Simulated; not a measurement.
# Charge state 0 of Li_Al in Al2O3 (R-3c)

How does the lattice of Al2O3 (R-3c) respond to Li_Al at charge 0, and which states lie at the filling edge? The model is a cell of 80 host atoms with 1 Al taken out and 1 Li put in.

Program: an electronic-structure code. Level of theory: plane-wave PAW DFT, PBEsol; relaxation and single points of a defect supercell. Results are calculated unless marked as measured.

## 1. Starting point

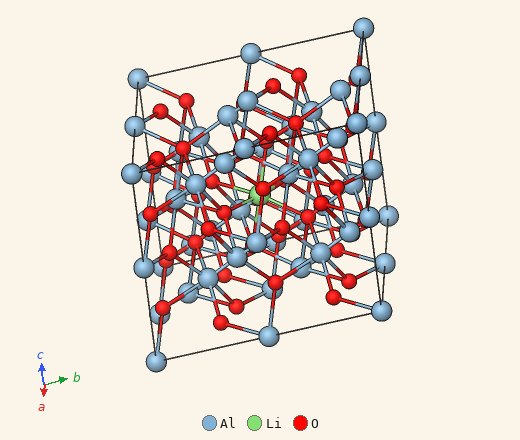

The cell as given, slightly off an axis (aluminium light blue, lithium green, oxygen red). Bonds to atoms that aren't drawn are left out. Some periodic images of atoms are drawn too.

The cell holds 80 atoms: 31 Al, 1 Li and 48 O. Its edges and angles: a = 10.278 Å, b = 10.278 Å, c = 10.278 Å, α = 55.3°, β = 55.3°, γ = 55.3°. It derives from Al2O3 (space group R-3c). Nearest the centre at fractional (0.426, 0.426, 0.426): Li2 at 0.00 Å, O49 at 1.86 Å, O20 at 1.86 Å, O26 at 1.86 Å, O47 at 1.97 Å, O25 at 1.97 Å, O18 at 1.97 Å, Al1 at 2.66 Å.

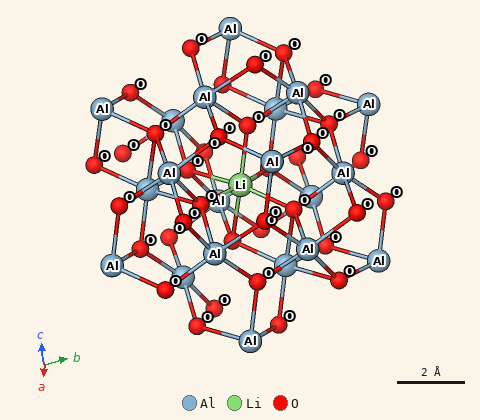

The atoms within 5 Å of the centre.

Structure file:

```xyz
80
Lattice="4.7733 2.7559 8.6752 -4.7733 2.7559 8.6752 0.0000 -5.5117 8.6752" Properties=species:S:1:pos:R:3 pbc="T T T"
Al    0.0000    0.0000    8.4317
Li    0.0000    0.0000   11.0876
Al    0.0000    0.0000    1.9253
Al    0.0000    0.0000    4.5811
O     0.9268   -1.3779    5.4220
O     1.6567    0.1137    7.5908
O    -1.6567   -0.1137    5.4220
O     0.7299    1.4916    5.4220
O    -0.7299   -1.4916    7.5908
O    -0.9268    1.3779    7.5908
Al    0.0000   -2.7559   12.7694
Al    0.0000   -2.7559   15.4252
Al    0.0000   -2.7559    6.2629
Al    0.0000   -2.7559    8.9188
O     0.9268   -4.1338    9.7597
O     1.6567   -2.6422   11.9285
O    -1.6567   -2.8696    9.7597
O     0.7299   -1.2642    9.7597
O    -0.7299   -4.2475   11.9285
O    -0.9268   -1.3779   11.9285
Al   -2.3867    1.3779   12.7694
Al   -2.3867    1.3779   15.4252
Al   -2.3867    1.3779    6.2629
Al   -2.3867    1.3779    8.9188
O    -1.4598    0.0000    9.7597
O    -0.7299    1.4916   11.9285
O    -4.0434    1.2642    9.7597
O    -1.6567    2.8696    9.7597
O    -3.1166   -0.1137   11.9285
O    -3.3135    2.7559   11.9285
Al   -2.3867   -1.3779   17.1070
Al   -2.3867   -1.3779   19.7628
Al   -2.3867   -1.3779   10.6005
Al   -2.3867   -1.3779   13.2564
O    -1.4598   -2.7559   14.0973
O    -0.7299   -1.2642   16.2661
O    -4.0434   -1.4916   14.0973
O    -1.6567    0.1137   14.0973
O    -3.1166   -2.8696   16.2661
O    -3.3135    0.0000   16.2661
Al    2.3867    1.3779   12.7694
Al    2.3867    1.3779   15.4252
Al    2.3867    1.3779    6.2629
Al    2.3867    1.3779    8.9188
O     3.3135    0.0000    9.7597
O     4.0434    1.4916   11.9285
O     0.7299    1.2642    9.7597
O     3.1166    2.8696    9.7597
O     1.6567   -0.1137   11.9285
O     1.4598    2.7559   11.9285
Al    2.3867   -1.3779   17.1070
Al    2.3867   -1.3779   19.7628
Al    2.3867   -1.3779   10.6005
Al    2.3867   -1.3779   13.2564
O     3.3135   -2.7559   14.0973
O     4.0434   -1.2642   16.2661
O     0.7299   -1.4916   14.0973
O     3.1166    0.1137   14.0973
O     1.6567   -2.8696   16.2661
O     1.4598    0.0000   16.2661
Al    0.0000    2.7559   17.1070
Al    0.0000    2.7559   19.7628
Al    0.0000    2.7559   10.6005
Al    0.0000    2.7559   13.2564
O     0.9268    1.3779   14.0973
O     1.6567    2.8696   16.2661
O    -1.6567    2.6422   14.0973
O     0.7299    4.2475   14.0973
O    -0.7299    1.2642   16.2661
O    -0.9268    4.1338   16.2661
Al    0.0000    0.0000   21.4446
Al    0.0000    0.0000   24.1004
Al    0.0000    0.0000   14.9382
Al    0.0000    0.0000   17.5940
O     0.9268   -1.3779   18.4349
O     1.6567    0.1137   20.6037
O    -1.6567   -0.1137   18.4349
O     0.7299    1.4916   18.4349
O    -0.7299   -1.4916   20.6037
O    -0.9268    1.3779   20.6037
```

Known beforehand: the electronic dielectric constant, (3.29, 3.29, 3.26), and the static one, (9.66, 9.66, 11.75), from a response run on this crystal (DFPT, PBEsol) at that run's own cell.

The cell's shortest repeat is 9.5 Å.

## 2. Relaxing the atoms, PBEsol

Each atom starts 0.05 Å or so off its site in a random direction: a symmetric start keeps its symmetry, and would miss off-centre moves and Jahn–Teller distortions. Forces are taken at one point at (¼, ¼, ¼).

A first try with fixed occupations did not converge (60 cycles in all, 33 s). This run has a Fermi–Dirac width of 0.01 eV.

Input file q0.relax_smeared/input.yaml:

```yaml
crystal:
  lattice:
    - [2.38665266, 1.37793456, 4.33762254]
    - [-2.38665266, 1.37793456, 4.33762254]
    - [0.0, -2.75586912, 4.33762254]
  atoms:
    - { symbol: Al, position: [0.6479532, 0.6479532, 0.6479532] }
    - { symbol: Al, position: [0.8520468, 0.8520468, 0.8520468] }
    - { symbol: Al, position: [0.1479532, 0.1479532, 0.1479532] }
    - { symbol: Al, position: [0.3520468, 0.3520468, 0.3520468] }
    - { symbol: O, position: [0.44416831, 0.05583169, 0.75] }
    - { symbol: O, position: [0.94416831, 0.25, 0.55583169] }
    - { symbol: O, position: [0.05583169, 0.75, 0.44416831] }
    - { symbol: O, position: [0.75, 0.44416831, 0.05583169] }
    - { symbol: O, position: [0.25, 0.55583169, 0.94416831] }
    - { symbol: O, position: [0.55583169, 0.94416831, 0.25] }
  supercell: [2, 2, 2]
  defects: [{ substitution: { at: 1, symbol: Li } }]
basis:
  ecutwfc: 420
  xc_grid: 2
hamiltonian:
  xc: pbesol
  pseudopotentials: { kind: paw, paw: { folder: soft_1 }, xc_functional: pbe }
kpoints:
  mp_grid: { grid: [1, 1, 1], shift: [0.25, 0.25, 0.25] }
scf:
  occupations: { method: fermi_dirac, width: 0.01 }
  max_iter: 60
output:
  forces: true
  charged_corrections: { epsilon: [3.29, 3.29, 3.26], static_epsilon: [9.66, 9.66, 11.75] }
relax:
  f_tol: 0.02
  max_steps: 80
  random_displacement: { amplitude: 0.05, seed: 9411 }
checkpoint:
  write: "../q0.relax_smeared.run"
  compress: false
  write_wavefunctions: true
  write_every: 100000
```

On the command line:

```bash
dft run input.yaml --threads 4 --pin off --max-ram 7536MiB --backend cpu --events-out ev --progress --plain --runs-dir out
```

Numbers of over 12 decimals in the logs are rounded to 6 here.

Log:

```text
[... repeated set-up lines and file paths are left out, and long positions are rounded to six places ...]
Engine: dft, aarch64-unknown-linux-gnu
Pseudopotentials: kind: paw
Pseudopotential: Al, paw, valence charge 3, recommended cutoff 420 eV (normal), soft_1/Al.paw
Pseudopotential: Li, paw, valence charge 3, recommended cutoff 420 eV (normal), soft_1/Li.paw
Pseudopotential: O, paw, valence charge 6, recommended cutoff 420 eV (normal), soft_1/O.paw
Functional definition: PBEsol
  exchange = pbesol_x
  correlation = pbesol_c
Crystal: 80 atoms, lattice volume = 684.717 Å³
Basis set: ecut = 420 eV, 13355 PW (Γ), exchange–correlation on 144×144×144 points (8 copies of the dense FFT grid, shifted against one another)
Bands: 272, of which v1, the nominal top of the filled ones, is band 192 counted from 1 (191 counted from 0)
Symmetry: 1 space group operations
k-points: 1
Non-local potential: Al, projectors of the file, l = 0: 2, l = 1: 2, l = 2: 1
Non-local potential: Li, projectors of the file, l = 0: 3, l = 1: 2, l = 2: 1
Non-local potential: O, projectors of the file, l = 0: 2, l = 1: 2, l = 2: 1
PAW form: soft (Blöchl's): semilocal exchange-correlation on the pseudo side does not see the compensation charge
PAW frozen core: Al, regenerated for the run's functional, and the local potential with it (the file was generated under x = pbe(κ = 0.804, μ = 0.219515), c = pbe(β = 0.066725))
PAW frozen core: O, regenerated for the run's functional, and the local potential with it (the file was generated under x = pbe(κ = 0.804, μ = 0.219515), c = pbe(β = 0.066725))
PAW one-centre angular grid: Al, 110 points (default); XC on 64 Gauss nodes
PAW one-centre angular grid: Li, 110 points (default); XC on 64 Gauss nodes
PAW one-centre angular grid: O, 110 points (default); XC on 64 Gauss nodes
Initial density: superposition of atomic densities (chi_scale 0.1, normalization cell, long waves kept (reshape's long-wave potential 0.04 eV rms))
Initial wavefunctions: pseudopotential atomic-orbital guess
Functional: x = pbesol(κ = 0.804, μ = 0.123457), c = pbesol(β = 0.046)
SCF iter   1: F=—  HF=-43525.149670 eV  |F-HF|=—  |Δ(HF+E_count)|=         —  Δρ=1.16e-1  dr2=9.11e1  ethr=3.10e-3  ⟨swp⟩=6.0  Hψ=1203  notcnv=0  defer=60
preconditioner: auto → Resta (q_TF=auto, 2.478 Å⁻¹)  ε∞=3.4  [insulator: Δε(μ)=0.066 eV  Ē_g=18.088 eV  σ=0.010 eV  W_gap=0.93  n_scr=174 (ndim 8)  ℏωp=27.7 eV  f_vac=0.000  D(μ)=13.64/eV (n_scr^D=70)  ε∞_Penn≈3.4]
SCF iter   2: F=—  HF=-43503.222933 eV  |F-HF|=—  |Δ(HF+E_count)|=    2.19e1  Δρ=4.53e-2  dr2=1.43e1  ethr=3.10e-3  ⟨swp⟩=3.0  Hψ=698  notcnv=0  defer=75
SCF iter   3: F=—  HF=-43500.006270 eV  |F-HF|=—  |Δ(HF+E_count)|=    3.22e0  Δρ=3.31e-2  dr2=8.08e0  ethr=3.10e-3  ⟨swp⟩=2.0  Hψ=345  notcnv=0  defer=75
SCF iter   4: F=—  HF=-43499.648852 eV  |F-HF|=—  |Δ(HF+E_count)|=   3.57e-1  Δρ=1.70e-2  dr2=1.89e0  ethr=2.10e-3  ⟨swp⟩=1.0  Hψ=313  notcnv=0  defer=75
SCF iter   5: F=—  HF=-43499.600170 eV  |F-HF|=—  |Δ(HF+E_count)|=   4.87e-2  Δρ=1.94e-2  dr2=2.87e0  ethr=4.92e-4  ⟨swp⟩=2.0  Hψ=198  notcnv=0  defer=75
SCF iter   6: F=—  HF=-43499.548377 eV  |F-HF|=—  |Δ(HF+E_count)|=   5.18e-2  Δρ=9.19e-3  dr2=5.55e-1  ethr=4.92e-4  ⟨swp⟩=1.0  Hψ=197  notcnv=0  defer=75
SCF iter   7: F=—  HF=-43499.527096 eV  |F-HF|=—  |Δ(HF+E_count)|=   2.13e-2  Δρ=4.24e-3  dr2=9.12e-2  ethr=1.45e-4  ⟨swp⟩=1.0  Hψ=197  notcnv=0  defer=75
SCF iter   8: F=—  HF=-43499.521770 eV  |F-HF|=—  |Δ(HF+E_count)|=   5.33e-3  Δρ=2.26e-3  dr2=3.30e-2  ethr=2.38e-5  ⟨swp⟩=2.0  Hψ=198  notcnv=0  defer=75
SCF iter   9: F=—  HF=-43499.521478 eV  |F-HF|=—  |Δ(HF+E_count)|=   2.91e-4  Δρ=2.07e-3  dr2=3.31e-2  ethr=8.61e-6  ⟨swp⟩=1.0  Hψ=197  notcnv=0  defer=75
SCF iter  10: F=—  HF=-43499.520962 eV  |F-HF|=—  |Δ(HF+E_count)|=   5.16e-4  Δρ=3.65e-4  dr2=7.08e-4  ethr=8.61e-6  ⟨swp⟩=1.0  Hψ=197  notcnv=0  defer=75
SCF iter  11: F=—  HF=-43499.521431 eV  |F-HF|=—  |Δ(HF+E_count)|=   4.69e-4  Δρ=2.23e-4  dr2=2.77e-4  ethr=1.84e-7  ⟨swp⟩=2.0  Hψ=417  notcnv=0  defer=75
SCF iter  12: F=—  HF=-43499.521417 eV  |F-HF|=—  |Δ(HF+E_count)|=   1.39e-5  Δρ=1.34e-4  dr2=1.45e-4  ethr=7.21e-8  ⟨swp⟩=1.0  Hψ=197  notcnv=0  defer=75
SCF iter  13: F=-43499.521406 eV  HF=-43499.521412 eV  |F-HF|=5.47e-6  |Δ(HF+E_count)|=   5.67e-6  Δρ=2.91e-5  dr2=6.34e-6  ethr=2.60e-9  ⟨swp⟩=3.0  Hψ=675  notcnv=0
SCF 1 converged in 13 iterations: F = -43499.521406 eV  dr2 = 6.34e-6
  greatest PAW one-centre occupation: 1.000 electrons in one spin orbital (limit 2), on the Li atom at site 1 (counted from 0), in its partial waves of l = 0
relax step   1: F+E_penalty+E_count = -43499.52140634 eV  Δ(F+E_penalty+E_count) = +0.000e0 eV  max|allowed force component| = 2.022e0 eV/Å  Δτ_max = 0.0000 Å  (13 SCF iters, dr2 threshold 1.00e-5 eV, accepted)
[... the SCF cycles and remarks between the steps are left out from here to the last step ...]
relax step   2: F+E_penalty+E_count = -43501.07582644 eV  Δ(F+E_penalty+E_count) = -1.554e0 eV  max|allowed force component| = 1.157e0 eV/Å  Δτ_max = 0.0709 Å  (9 SCF iters, dr2 threshold 1.00e-4 eV, accepted)
relax step   3: F+E_penalty+E_count = -43501.98454921 eV  Δ(F+E_penalty+E_count) = -9.087e-1 eV  max|allowed force component| = 1.580e-1 eV/Å  Δτ_max = 0.1347 Å  (9 SCF iters, dr2 threshold 8.36e-5 eV, accepted)
relax step   4: F+E_penalty+E_count = -43502.00411689 eV  Δ(F+E_penalty+E_count) = -1.957e-2 eV  max|allowed force component| = 5.627e-2 eV/Å  Δτ_max = 0.0127 Å  (8 SCF iters, dr2 threshold 1.56e-6 eV, accepted)
SCF iter   1: F=—  HF=-43502.009123 eV  |F-HF|=—  |Δ(HF+E_count)|=         —  Δρ=2.50e-3  dr2=5.88e-2  ethr=3.16e-5  ⟨swp⟩=5.0  Hψ=677  notcnv=0  defer=73
SCF iter   2: F=—  HF=-43502.007236 eV  |F-HF|=—  |Δ(HF+E_count)|=   1.89e-3  Δρ=9.75e-4  dr2=3.24e-3  ethr=1.53e-5  ⟨swp⟩=1.0  Hψ=313  notcnv=0  defer=73
SCF iter   3: F=—  HF=-43502.006912 eV  |F-HF|=—  |Δ(HF+E_count)|=   3.24e-4  Δρ=4.67e-4  dr2=2.34e-3  ethr=8.44e-7  ⟨swp⟩=1.0  Hψ=199  notcnv=0  defer=73
SCF iter   4: F=—  HF=-43502.006794 eV  |F-HF|=—  |Δ(HF+E_count)|=   1.18e-4  Δρ=3.44e-4  dr2=1.53e-3  ethr=6.10e-7  ⟨swp⟩=1.0  Hψ=199  notcnv=0  defer=73
SCF iter   5: F=—  HF=-43502.006718 eV  |F-HF|=—  |Δ(HF+E_count)|=   7.63e-5  Δρ=1.74e-4  dr2=4.02e-4  ethr=3.97e-7  ⟨swp⟩=1.0  Hψ=199  notcnv=0  defer=73
SCF iter   6: F=—  HF=-43502.006716 eV  |F-HF|=—  |Δ(HF+E_count)|=   1.92e-6  Δρ=5.63e-5  dr2=3.42e-5  ethr=1.05e-7  ⟨swp⟩=1.0  Hψ=199  notcnv=0  defer=73
SCF iter   7: F=—  HF=-43502.007184 eV  |F-HF|=—  |Δ(HF+E_count)|=   4.68e-4  Δρ=2.87e-5  dr2=8.64e-6  ethr=8.92e-9  ⟨swp⟩=1.0  Hψ=199  notcnv=0  defer=73
SCF iter   8: F=—  HF=-43502.007183 eV  |F-HF|=—  |Δ(HF+E_count)|=   3.15e-7  Δρ=1.10e-5  dr2=1.02e-6  ethr=2.25e-9  ⟨swp⟩=1.0  Hψ=199  notcnv=0  defer=73
SCF iter   9: F=—  HF=-43502.007183 eV  |F-HF|=—  |Δ(HF+E_count)|=   5.48e-8  Δρ=6.20e-6  dr2=4.36e-7  ethr=2.65e-10  ⟨swp⟩=1.0  Hψ=199  notcnv=0  defer=73
SCF iter  10: F=-43502.007183 eV  HF=-43502.007183 eV  |F-HF|=4.81e-8  |Δ(HF+E_count)|=   1.67e-8  Δρ=2.16e-6  dr2=5.33e-8  ethr=2.60e-11  ⟨swp⟩=3.0  Hψ=668  notcnv=0
SCF 5 converged in 10 iterations: F = -43502.007183 eV  dr2 = 5.33e-8
relax step   5: F+E_penalty+E_count = -43502.00718315 eV  Δ(F+E_penalty+E_count) = -3.066e-3 eV  max|allowed force component| = 1.665e-2 eV/Å  Δτ_max = 0.0121 Å  (10 SCF iters, accepted)
NSCF: frozen V_eff on 1 k-points
the band table was solved once a step of the walk had ended and its energy, with any forces and stress, was formed, with the checks that follow a solve (1257 applications of the Hamiltonian). They found nothing against the state; [...]
SCF converged after 10 iterations
Free energy (F): -43502.007183 eV
Harris-Foulkes:  -43502.007183 eV  (|F-HF|=4.81e-8)
Internal energy: -43501.991056 eV  (E = F + TS)
E sigma→0 (E₀):  -43501.999119 eV
Entropy (-TS):   -0.016128 eV (-0.202 meV/atom)
Fermi energy:    7.393221 eV
--- Per-component energies (eV) ---
  E_band       = 315.701250
  E_kinetic    = 9074.584441
  E_local      = -15803.047814  (includes V_loc(G=0)·N_el)
  E_nonlocal   = 2801.034972
  E_hartree    = 5934.763410
  E_xc         = -4646.732249
  E_vxc        = -5390.093571  (∫ρ·V_xc dr)
  E_paw        = -21743.114023  (= ΣΔE_a)
  E_vpaw       = -2236.341589  (= ΣTr[D̂ρ^β])
  E_aug_tail   = 0.038199  (compensation charges beyond the density's cutoff)
  E_ewald      = -19121.805122
  E_core_change = 2.287131  (= ΣΔE_core)
  E_smearing   = -0.016128  (= −TS)
  E_closure    = 0.000000  (closes the sum)
  Σ components = -43502.007183   (vs F -43502.007183, Δ=0.00e0)
--- Forces (eV/Å), atoms counted from 1 ---
  atom   1  Al    -0.00499470     0.00018880    -0.00062810
  atom   2  Li     0.00237646     0.00320033     0.00157774
  [... 15 atoms left out ...]
  atom  18  O      0.00330849     0.00217082     0.01056076
  [... 1 atom left out ...]
  atom  20  O     -0.00893424     0.00674067     0.00683210
  [... 4 atoms left out ...]
  atom  25  O     -0.00888111    -0.00647875     0.00446200
  atom  26  O     -0.00604265     0.00639129     0.00121815
  [... 20 atoms left out ...]
  atom  47  O     -0.00609360     0.00109630    -0.00037617
  [... 1 atom left out ...]
  atom  49  O      0.00769772     0.00023134    -0.00148926
  [... 3 atoms left out ...]
  atom  53  Al     0.00603206    -0.00898341     0.00005858
  [... 9 atoms left out ...]
  atom  63  Al     0.00246514     0.00514493    -0.00408243
  [... 17 atoms left out ...]
  max |Σ_I F_I| component: 6.28e-5 eV/Å
--- Band table (eV) ---
  k-point 0: bands = ["-33.7040", "-11.7332", "-11.2145", "-10.7849", [... 264 left out ...] "20.4374", "20.4811", "20.4898", "20.5532"]
--- Relaxed structure (5 steps of the walk, 5 accepted, 0 SCFs on fresh bases) ---
  F+E_penalty+E_count = -43502.00718315 eV   max|allowed force component| = 1.665e-2 eV/Å
  atoms:
    - { symbol: Al, position: [0.326922, 0.327257, 0.327259] }
    - { symbol: Li, position: [0.429102, 0.429760, 0.429801] }
    [... 15 atoms left out ...]
    - { symbol: O, position: [0.372231, 0.212374, 0.530432] }
    [... 1 atom left out ...]
    - { symbol: O, position: [0.265244, 0.475004, 0.638138] }
    [... 4 atoms left out ...]
    - { symbol: O, position: [0.212036, 0.530448, 0.372709] }
    - { symbol: O, position: [0.474795, 0.637765, 0.265804] }
    [... 20 atoms left out ...]
    - { symbol: O, position: [0.530125, 0.372628, 0.212406] }
    [... 1 atom left out ...]
    - { symbol: O, position: [0.637354, 0.265907, 0.475220] }
    [... 3 atoms left out ...]
    - { symbol: Al, position: [0.569581, 0.081741, 0.571405] }
    [... 9 atoms left out ...]
    - { symbol: Al, position: [0.570974, 0.570067, 0.081652] }
    [... 17 atoms left out ...]
```

It took 58 s on 4 threads of Arm Neoverse V1, shared host; peak memory 1.4 GiB; 3.6 min of CPU time.

The steps of the relaxation:

| step | energy less that of the first step (eV) | largest force component (eV/Å) |
| --- | --- | --- |
| 1 | 0.0000 | 2.0221 |
| 2 | -1.5544 | 1.1567 |
| 3 | -2.4631 | 0.1580 |
| 4 | -2.4827 | 0.0563 |
| 5 | -2.4858 | 0.0167 |

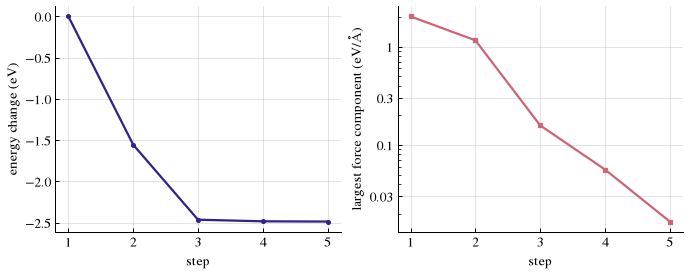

Energy and largest force along the relaxation.

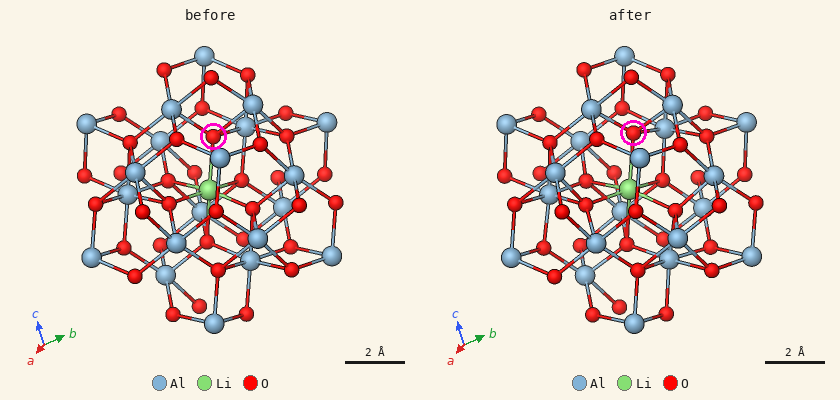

Before and after: the atoms that start within 5 Å of the centre. O20, which moves most, is ringed if it is among them.

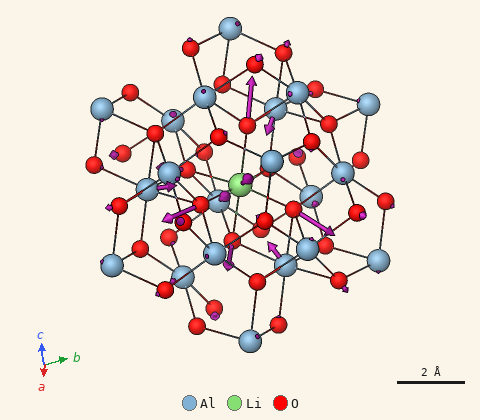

Displacements in the relaxation from the typed sites near the centre, exaggerated, the mean shift taken out; the longest in the cell stands for 0.12 Å.

The atoms that moved most (Å, from the sites as typed, ahead of the random displacement, the mean shift of all atoms taken out):

| atom | dx | dy | dz | length |
| --- | --- | --- | --- | --- |
| O20 | -0.072 | -0.098 | 0.028 | 0.125 |
| O49 | 0.119 | -0.015 | 0.029 | 0.123 |
| O26 | -0.046 | 0.111 | 0.027 | 0.123 |
| O18 | 0.035 | -0.047 | -0.088 | 0.106 |
| O47 | 0.024 | 0.054 | -0.087 | 0.105 |
| O25 | -0.058 | -0.007 | -0.087 | 0.104 |
| Li2 | -0.001 | -0.001 | 0.090 | 0.090 |
| Al1 | 0.001 | 0.000 | 0.081 | 0.081 |

The largest force component ends at 0.0166 eV/Å, within the tolerance of 0.02 eV/Å. The energy fell by 2.49 eV, counted from the randomly displaced start.

Neighbours of Li2 at the end:

| atom | distance (Å) |
| --- | --- |
| O26 | 1.943 |
| O20 | 1.944 |
| O49 | 1.944 |
| O25 | 2.137 |
| O18 | 2.138 |
| O47 | 2.139 |
| Al1 | 2.665 |
| Al33 | 2.755 |
| Al53 | 2.756 |
| Al63 | 2.757 |

(Continued in part 2 of 2.)

[Logs are printed without paths, hosts, clocks, repeated set-up lines and the standing remarks that a program may print on its own settings, such as how far it seeks lower states.]

[Hosts, paths, dates, database ids (printed as entryN), source tags and the programs' standing remarks are cut or masked in the printed files.]

[A defect's name tells the site on which it was built; relaxed atoms can leave that site.]

[For some hosts the program warned that the k-mesh of the response run may be too coarse for force constants and the static dielectric constant; such warnings are not shown here.]
